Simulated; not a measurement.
# Molecular dynamics, with input and output: CH7AlSn (part 1 of 2)

- system: CH7AlSn, SMILES [CH3][AlH][SnH3]
- method: RKS BLYP-d4/def2-SVP

The geometry comes from this level: PBE0-D4/def2-TZVP. Figures and captions count atoms from 1; the log counts them from 0 in places.

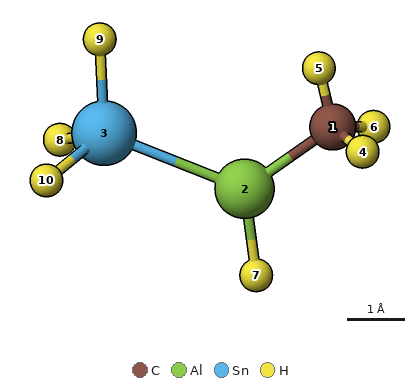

Fig. 1: The input geometry (ball-and-stick view, seen at a tilt; atoms are numbered from 1 in the order of the input). Sticks mark near contacts. Bond lengths as drawn: Al–C 1.95 Å, Al–H 1.59 Å, Al–Sn 2.66 Å, C–H 1.09 to 1.10 Å and H–Sn 1.71 Å.

Summary

```csv
quantity,value
outcome,finished
mean temperature over the second half,228 K
trajectory,"30 steps, 15 fs"
ensemble,nvt_langevin
temperature in the input,500 K
time step,0.5 fs
potential energy (last step),−13573.2209 eV
mean-field energy (last step),−13572.8624 eV
dispersion energy (last step),−0.3585 eV
SCF solution under orbital rotations (last step),stable
largest force (length of the vector) (last step),1.633 eV/Å
dipole moment (last step),2.59 D
hardware,"2 threads of Arm Neoverse V2, 23 GiB of memory available, shared host"
wall time,43 s (CPU time 83 s)
peak memory,0.41 GiB
```

Notes

So short a trajectory is not equilibrated. The logged temperature at the start can lie below the typed one, since it is counted over all degrees of freedom. The temperature stays far from the 500 K of the thermostat over the second half: the run isn't equilibrated.

Input
```yaml
crystal:
  periodic: [false, false, false]
  atoms:
    - {symbol: C, position_ang: [-1.360727, 1.231796, -0.839643]}
    - {symbol: Al, position_ang: [0.207067, 0.072799, -0.909783]}
    - {symbol: Sn, position_ang: [1.144142, -1.172592, 1.248567]}
    - {symbol: H, position_ang: [-1.092284, 2.247382, -1.151871]}
    - {symbol: H, position_ang: [-1.817350, 1.291730, 0.149958]}
    - {symbol: H, position_ang: [-2.122091, 0.884769, -1.546920]}
    - {symbol: H, position_ang: [0.961115, -0.140527, -2.295340]}
    - {symbol: H, position_ang: [1.172777, -2.876417, 1.063269]}
    - {symbol: H, position_ang: [0.233629, -0.867276, 2.668165]}
    - {symbol: H, position_ang: [2.756822, -0.722866, 1.616502]}
basis:
  gaussian: {orbitals: def2-SVP}
hamiltonian: {xc: {name: BLYP}, dispersion: d4}
md: {timestep: 0.5 fs, n_steps: 30, ensemble: nvt_langevin, temperature: 500, initial_velocities: maxwell_boltzmann, friction: 0.01, seed: 996}
```

Launched with:
```bash
dft run in.yaml --threads 2 --pin off --events-out ev --progress --plain --max-ram 4352MiB
```

What the program printed
```
Functional definition: BLYP
  name "BLYP"
  cite "Becke, Phys. Rev. A 38, 3098 (1988) doi:10.1103/PhysRevA.38.3098"
  cite "Lee, Yang & Parr, Phys. Rev. B 37, 785 (1988) doi:10.1103/PhysRevB.37.785"
  parameter beta = 0.0042
  parameter a = 0.04918
  parameter b = 0.132
  parameter c = 0.2533
  parameter d = 0.349
  exchange = b88_x(beta = beta)
  correlation = lyp_c(a = a, b = b, c = c, d = d)
1048 factors; their error is unknown
mean field evaluation 1: about -13563.7576 eV, gradient 6.0e1 eV
mean field evaluation 2: about -13545.1808 eV, gradient 8.9e1 eV
mean field evaluation 4: about -13573.1564 eV, gradient 4.2e0 eV
mean field evaluation 8: about -13573.2406 eV, gradient 6.7e-2 eV
mean field evaluation 16: about -13573.2096 eV, gradient 1.3e-5 eV
mean field -13573.20963060 eV, -498.8062536725 hartree, gradient 1.3e-5 eV, S^2 0.000000; 0 other end points of the search recorded, 0 dependent functions left out
the calculation of the forces begins
reference -13573.21002756 eV, -498.8062682605 hartree; 24, 24 occupied and 69, 69 virtual orbitals, 1048 factors
md step     0: t =     0.00 fs  T =   450.0 K  F+E_penalty+E_count = -13573.56714548 eV  E_kin = 0.581670 eV  (25 SCF iters)
these checks for a lower state are left out or cut short: starts, cluster_reference, orbital_swaps, neighbouring_geometries, increment
1048 factors; their error is unknown
mean field -13573.21348983 eV, -498.8063954968 hartree, gradient 1.7e-5 eV, S^2 0.000000; 0 other end points of the search recorded, 0 dependent functions left out
the calculation of the forces begins
reference -13573.21388700 eV, -498.8064100923 hartree; 24, 24 occupied and 69, 69 virtual orbitals, 1048 factors
md step     1: t =     0.50 fs  T =   451.2 K  F+E_penalty+E_count = -13573.57098029 eV  E_kin = 0.583226 eV  (27 SCF iters, 3 dispersion substeps)
[... from here on the SCF iterations and repeated set-up lines of each step are left out, up to the last step ...]
md step     2: t =     1.00 fs  T =   433.5 K  F+E_penalty+E_count = -13573.56134783 eV  E_kin = 0.560372 eV  (27 SCF iters, 3 dispersion substeps)
md step     3: t =     1.50 fs  T =   422.2 K  F+E_penalty+E_count = -13573.54042636 eV  E_kin = 0.545776 eV  (27 SCF iters, 3 dispersion substeps)
md step     4: t =     2.00 fs  T =   375.4 K  F+E_penalty+E_count = -13573.51213469 eV  E_kin = 0.485258 eV  (27 SCF iters, 3 dispersion substeps)
md step     5: t =     2.50 fs  T =   320.1 K  F+E_penalty+E_count = -13573.48258580 eV  E_kin = 0.413780 eV  (27 SCF iters, 3 dispersion substeps)
md step     6: t =     3.00 fs  T =   284.0 K  F+E_penalty+E_count = -13573.45596340 eV  E_kin = 0.367067 eV  (27 SCF iters, 3 dispersion substeps)
md step     7: t =     3.50 fs  T =   272.8 K  F+E_penalty+E_count = -13573.43502316 eV  E_kin = 0.352657 eV  (27 SCF iters, 3 dispersion substeps)
md step     8: t =     4.00 fs  T =   269.8 K  F+E_penalty+E_count = -13573.42221085 eV  E_kin = 0.348803 eV  (27 SCF iters, 3 dispersion substeps)
md step     9: t =     4.50 fs  T =   272.9 K  F+E_penalty+E_count = -13573.41795526 eV  E_kin = 0.352734 eV  (27 SCF iters, 3 dispersion substeps)
md step    10: t =     5.00 fs  T =   258.8 K  F+E_penalty+E_count = -13573.42003080 eV  E_kin = 0.334587 eV  (27 SCF iters, 3 dispersion substeps)
md step    11: t =     5.50 fs  T =   276.6 K  F+E_penalty+E_count = -13573.42722265 eV  E_kin = 0.357504 eV  (27 SCF iters, 3 dispersion substeps)
md step    12: t =     6.00 fs  T =   289.2 K  F+E_penalty+E_count = -13573.43929217 eV  E_kin = 0.373815 eV  (27 SCF iters, 3 dispersion substeps)
md step    13: t =     6.50 fs  T =   296.3 K  F+E_penalty+E_count = -13573.45067826 eV  E_kin = 0.383040 eV  (27 SCF iters, 3 dispersion substeps)
md step    14: t =     7.00 fs  T =   311.6 K  F+E_penalty+E_count = -13573.45497099 eV  E_kin = 0.402816 eV  (27 SCF iters, 3 dispersion substeps)
md step    15: t =     7.50 fs  T =   315.6 K  F+E_penalty+E_count = -13573.44949314 eV  E_kin = 0.407936 eV  (27 SCF iters, 3 dispersion substeps)
md step    16: t =     8.00 fs  T =   284.8 K  F+E_penalty+E_count = -13573.43375826 eV  E_kin = 0.368182 eV  (27 SCF iters, 3 dispersion substeps)
md step    17: t =     8.50 fs  T =   279.5 K  F+E_penalty+E_count = -13573.41081453 eV  E_kin = 0.361260 eV  (27 SCF iters, 3 dispersion substeps)
md step    18: t =     9.00 fs  T =   254.7 K  F+E_penalty+E_count = -13573.38681220 eV  E_kin = 0.329176 eV  (27 SCF iters, 3 dispersion substeps)
md step    19: t =     9.50 fs  T =   214.9 K  F+E_penalty+E_count = -13573.36913374 eV  E_kin = 0.277723 eV  (27 SCF iters, 3 dispersion substeps)
md step    20: t =    10.00 fs  T =   198.3 K  F+E_penalty+E_count = -13573.36026482 eV  E_kin = 0.256302 eV  (27 SCF iters, 3 dispersion substeps)
md step    21: t =    10.50 fs  T =   204.8 K  F+E_penalty+E_count = -13573.36188156 eV  E_kin = 0.264771 eV  (27 SCF iters, 3 dispersion substeps)
md step    22: t =    11.00 fs  T =   220.8 K  F+E_penalty+E_count = -13573.37358304 eV  E_kin = 0.285357 eV  (27 SCF iters, 3 dispersion substeps)
md step    23: t =    11.50 fs  T =   233.2 K  F+E_penalty+E_count = -13573.38801006 eV  E_kin = 0.301386 eV  (27 SCF iters, 3 dispersion substeps)
md step    24: t =    12.00 fs  T =   241.9 K  F+E_penalty+E_count = -13573.39775685 eV  E_kin = 0.312651 eV  (27 SCF iters, 3 dispersion substeps)
md step    25: t =    12.50 fs  T =   233.8 K  F+E_penalty+E_count = -13573.39702902 eV  E_kin = 0.302268 eV  (27 SCF iters, 3 dispersion substeps)
md step    26: t =    13.00 fs  T =   225.6 K  F+E_penalty+E_count = -13573.38204418 eV  E_kin = 0.291599 eV  (27 SCF iters, 3 dispersion substeps)
md step    27: t =    13.50 fs  T =   212.6 K  F+E_penalty+E_count = -13573.35254455 eV  E_kin = 0.274819 eV  (28 SCF iters, 3 dispersion substeps)
md step    28: t =    14.00 fs  T =   220.1 K  F+E_penalty+E_count = -13573.31055539 eV  E_kin = 0.284542 eV  (27 SCF iters, 3 dispersion substeps)
md step    29: t =    14.50 fs  T =   171.3 K  F+E_penalty+E_count = -13573.26182268 eV  E_kin = 0.221462 eV  (27 SCF iters, 3 dispersion substeps)
these checks for a lower state are left out or cut short: starts, cluster_reference, orbital_swaps, neighbouring_geometries, increment
1048 factors; their error is unknown
mean field -13572.86198976 eV, -498.7934781075 hartree, gradient 1.7e-5 eV, S^2 0.000000; 0 other end points of the search recorded, 0 dependent functions left out
the calculation of the forces begins
reference -13572.86238750 eV, -498.7934927242 hartree; 24, 24 occupied and 69, 69 virtual orbitals, 1048 factors
1048 factors; their error is unknown
mean field evaluation 256: about -13572.8939 eV, gradient 2.6e-1 eV
mean field -13572.86198976 eV, -498.7934781075 hartree, gradient 1.7e-5 eV, S^2 0.000000; 1 other end points of the search recorded, 0 dependent functions left out
the calculation of the forces begins
reference -13572.86238750 eV, -498.7934927242 hartree; 24, 24 occupied and 69, 69 virtual orbitals, 1048 factors
md step    30: t =    15.00 fs  T =   131.9 K  F+E_penalty+E_count = -13573.22047523 eV  E_kin = 0.170524 eV  (27 SCF iters, 3 dispersion substeps)
```

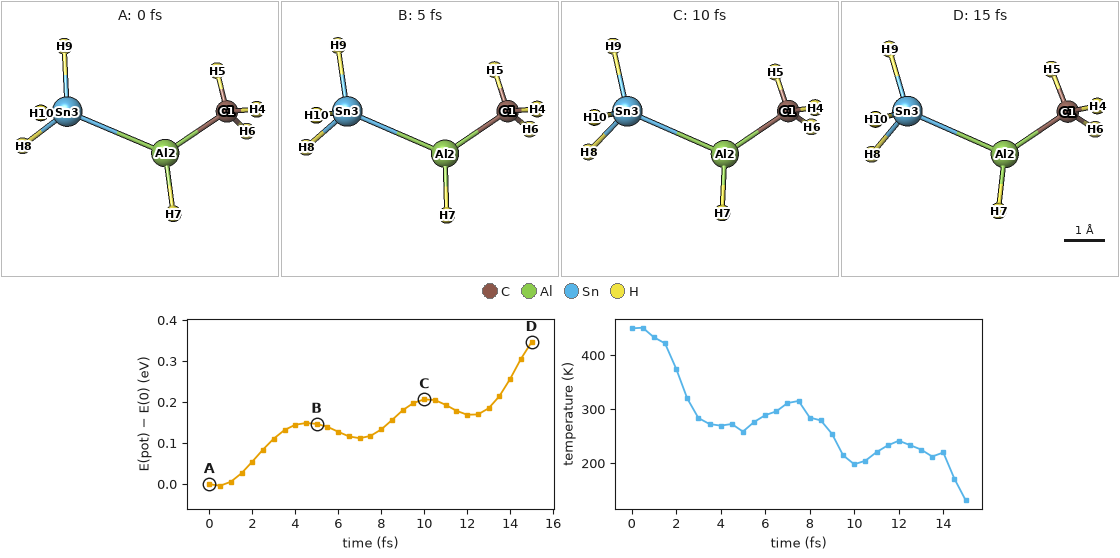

Fig. 2: Frames of the molecular dynamics (ball-and-stick, seen at a tilt) above the curves, on which the letters mark them. The trajectory kept here has 31 frames over 15 fs. The temperature starts at 450 K, ranges from 132 to 451 K and averages 228 K over the second half. The potential energy ends 0.347 eV above its first value. After an unweighted best fit of the last frame on the first, the root-mean-square displacement is 0.21 Å, and H7 has moved furthest (0.41 Å).

```
Total energy: -13573.22087297 eV, -498.8066668223 hartree
Atom 0 at    -1.419546     1.259288    -0.783732 Å, force    -0.131766     1.371223    -0.281384 eV/Å
Atom 1 at     0.157121     0.036581    -0.906469 Å, force     0.008283     0.350555     0.326679 eV/Å
Atom 2 at     1.161414    -1.148031     1.254084 Å, force    -0.801775    -0.998881    -0.038888 eV/Å
Atom 3 at    -1.069397     2.354336    -1.060259 Å, force    -0.352687    -1.552570     0.363849 eV/Å
Atom 4 at    -1.675591     1.311202     0.342368 Å, force    -0.204428    -0.142993    -1.400534 eV/Å
Atom 5 at    -2.321215     1.081370    -1.495546 Å, force     0.962216     0.050611     1.198565 eV/Å
Atom 6 at     1.209896    -0.287733    -2.060713 Å, force    -0.246250     0.108663    -0.337123 eV/Å
Atom 7 at     0.938158    -2.901712     0.808811 Å, force     0.192600     0.573139     0.128745 eV/Å
Atom 8 at     0.416554    -1.168776     2.835435 Å, force     0.069630     0.181199    -0.057742 eV/Å
Atom 9 at     2.840145    -0.960587     1.451814 Å, force     0.504175     0.059055     0.097834 eV/Å
Dipole moment:    -0.286341     0.365930    -0.274340 e Å
```

Trajectory as extended XYZ (Å, eV, eV/Å), 31 frames, from step=0 to step=30
```
10
Properties=species:S:1:pos:R:3:forces:R:3 step=0 time_fs=0.0 energy=-13573.56715 temperature=450.0
C    -1.3607    1.2318   -0.8396    0.2389  -0.1922   0.0313
Al    0.2071    0.0728   -0.9098    0.1425  -0.0979  -0.0379
Sn    1.1441   -1.1726    1.2486   -0.1181   0.1457  -0.2301
H    -1.0923    2.2474   -1.1519    0.1258   0.5082  -0.1642
H    -1.8174    1.2917    0.1500   -0.2383   0.0370   0.4990
H    -2.1221    0.8848   -1.5469   -0.3823  -0.1629  -0.3595
H     0.9611   -0.1405   -2.2953    0.0513  -0.0102  -0.1098
H     1.1728   -2.8764    1.0633    0.0180  -0.3589  -0.0220
H     0.2336   -0.8673    2.6682   -0.1774   0.0528   0.3029
H     2.7568   -0.7229    1.6165    0.3397   0.0784   0.0904
10
Properties=species:S:1:pos:R:3:forces:R:3 step=1 time_fs=0.5 energy=-13573.57098 temperature=451.2
C    -1.3626    1.2344   -0.8358    0.1879   0.1416  -0.1804
Al    0.2044    0.0705   -0.9105    0.1506  -0.0867  -0.0445
Sn    1.1447   -1.1721    1.2482   -0.0911   0.3050  -0.1926
H    -1.0833    2.2645   -1.1521   -0.0517   0.0008   0.0272
H    -1.8205    1.2805    0.1576   -0.1521   0.0979   0.4096
H    -2.1377    0.8903   -1.5397   -0.2063  -0.0726  -0.2616
H     0.9750   -0.1527   -2.2885    0.0161   0.0074  -0.0894
H     1.1659   -2.8629    1.0599    0.0226  -0.5402  -0.0523
H     0.2400   -0.8826    2.6747   -0.1735   0.0700   0.3034
H     2.7650   -0.7350    1.6124    0.2976   0.0768   0.0808
10
Properties=species:S:1:pos:R:3:forces:R:3 step=2 time_fs=1.0 energy=-13573.56135 temperature=433.5
C    -1.3643    1.2370   -0.8319    0.0790   0.4166  -0.3744
Al    0.2016    0.0683   -0.9114    0.1694  -0.0780  -0.0570
Sn    1.1453   -1.1716    1.2479   -0.0615   0.4481  -0.1454
H    -1.0746    2.2818   -1.1522   -0.2193  -0.4577   0.1978
H    -1.8241    1.2702    0.1662   -0.0564   0.1533   0.2860
H    -2.1534    0.8943   -1.5343    0.0045   0.0340  -0.1282
H     0.9890   -0.1646   -2.2828   -0.0259   0.0263  -0.0590
H     1.1593   -2.8513    1.0550    0.0245  -0.6977  -0.0790
H     0.2466   -0.8969    2.6827   -0.1602   0.0823   0.2894
H     2.7742   -0.7473    1.6071    0.2459   0.0728   0.0698
10
Properties=species:S:1:pos:R:3:forces:R:3 step=3 time_fs=1.5 energy=-13573.54043 temperature=422.2
C    -1.3661    1.2397   -0.8284   -0.0866   0.6140  -0.4648
Al    0.1988    0.0662   -0.9126    0.1940  -0.0710  -0.0748
Sn    1.1459   -1.1711    1.2478   -0.0255   0.5712  -0.0898
H    -1.0665    2.2974   -1.1528   -0.3646  -0.8302   0.3412
H    -1.8287    1.2612    0.1769    0.0725   0.2030   0.0778
H    -2.1689    0.8979   -1.5300    0.2171   0.1375   0.0117
H     1.0033   -0.1763   -2.2780   -0.0738   0.0467  -0.0199
H     1.1533   -2.8417    1.0488    0.0239  -0.8283  -0.1021
H     0.2526   -0.9104    2.6915   -0.1382   0.0905   0.2630
H     2.7847   -0.7600    1.6013    0.1812   0.0666   0.0578
10
Properties=species:S:1:pos:R:3:forces:R:3 step=4 time_fs=2.0 energy=-13573.51214 temperature=375.4
C    -1.3681    1.2427   -0.8255   -0.2822   0.7203  -0.4732
Al    0.1963    0.0641   -0.9137    0.2130  -0.0584  -0.0980
Sn    1.1464   -1.1703    1.2476    0.0097   0.6669  -0.0142
H    -1.0598    2.3102   -1.1540   -0.4783  -1.0995   0.4553
H    -1.8340    1.2536    0.1888    0.2166   0.2504  -0.1752
H    -2.1847    0.9023   -1.5264    0.4193   0.2270   0.1450
H     1.0178   -0.1867   -2.2736   -0.1229   0.0665   0.0219
H     1.1482   -2.8342    1.0419    0.0214  -0.9268  -0.1218
H     0.2566   -0.9237    2.7013   -0.1031   0.0942   0.2153
H     2.7959   -0.7728    1.5963    0.1064   0.0595   0.0447
10
Properties=species:S:1:pos:R:3:forces:R:3 step=5 time_fs=2.5 energy=-13573.48259 temperature=320.1
C    -1.3700    1.2459   -0.8231   -0.4727   0.7391  -0.4337
Al    0.1940    0.0623   -0.9146    0.2327  -0.0451  -0.1299
Sn    1.1468   -1.1695    1.2475    0.0355   0.7223   0.0788
H    -1.0540    2.3190   -1.1548   -0.5601  -1.2602   0.5328
H    -1.8390    1.2474    0.2002    0.3510   0.2941  -0.4118
H    -2.1996    0.9068   -1.5224    0.5946   0.2997   0.2525
H     1.0325   -0.1947   -2.2700   -0.1742   0.0853   0.0705
H     1.1447   -2.8294    1.0354    0.0173  -0.9846  -0.1373
H     0.2594   -0.9375    2.7127   -0.0562   0.0947   0.1456
H     2.8069   -0.7858    1.5919    0.0321   0.0548   0.0326
10
Properties=species:S:1:pos:R:3:forces:R:3 step=6 time_fs=3.0 energy=-13573.45596 temperature=284.0
C    -1.3718    1.2490   -0.8212   -0.6362   0.7016  -0.3538
Al    0.1918    0.0605   -0.9152    0.2565  -0.0352  -0.1705
Sn    1.1471   -1.1687    1.2474    0.0587   0.7408   0.1836
H    -1.0480    2.3239   -1.1540   -0.6173  -1.3341   0.5767
H    -1.8432    1.2431    0.2107    0.4698   0.3290  -0.6252
H    -2.2128    0.9120   -1.5182    0.7319   0.3541   0.3300
H     1.0471   -0.2014   -2.2673   -0.2291   0.1042   0.1262
H     1.1411   -2.8273    1.0293    0.0139  -1.0020  -0.1475
H     0.2608   -0.9509    2.7252   -0.0009   0.0935   0.0604
H     2.8180   -0.7976    1.5879   -0.0472   0.0482   0.0202
10
Properties=species:S:1:pos:R:3:forces:R:3 step=7 time_fs=3.5 energy=-13573.43502 temperature=272.8
C    -1.3742    1.2520   -0.8195   -0.7257   0.6448  -0.2520
Al    0.1898    0.0588   -0.9156    0.2720  -0.0221  -0.2091
Sn    1.1475   -1.1679    1.2473    0.0825   0.7340   0.2957
H    -1.0420    2.3259   -1.1523   -0.6556  -1.3515   0.6001
H    -1.8468    1.2408    0.2200    0.5626   0.3549  -0.7958
H    -2.2232    0.9192   -1.5139    0.8061   0.3787   0.3631
H     1.0605   -0.2082   -2.2648   -0.2813   0.1221   0.1782
H     1.1355   -2.8268    1.0220    0.0128  -0.9882  -0.1520
H     0.2611   -0.9633    2.7381    0.0593   0.0909  -0.0349
H     2.8293   -0.8074    1.5847   -0.1328   0.0365   0.0067
10
Properties=species:S:1:pos:R:3:forces:R:3 step=8 time_fs=4.0 energy=-13573.42221 temperature=269.8
C    -1.3772    1.2551   -0.8183   -0.7487   0.5625  -0.1210
Al    0.1880    0.0572   -0.9159    0.2723  -0.0029  -0.2365
Sn    1.1479   -1.1669    1.2472    0.1131   0.6962   0.4034
H    -1.0377    2.3254   -1.1501   -0.6708  -1.3122   0.6052
H    -1.8495    1.2397    0.2280    0.6345   0.3749  -0.9294
H    -2.2314    0.9277   -1.5085    0.8172   0.3741   0.3489
H     1.0723   -0.2152   -2.2618   -0.3244   0.1375   0.2176
H     1.1274   -2.8282    1.0134    0.0138  -0.9398  -0.1507
H     0.2616   -0.9753    2.7512    0.1170   0.0887  -0.1289
H     2.8409   -0.8165    1.5826   -0.2240   0.0210  -0.0087
```
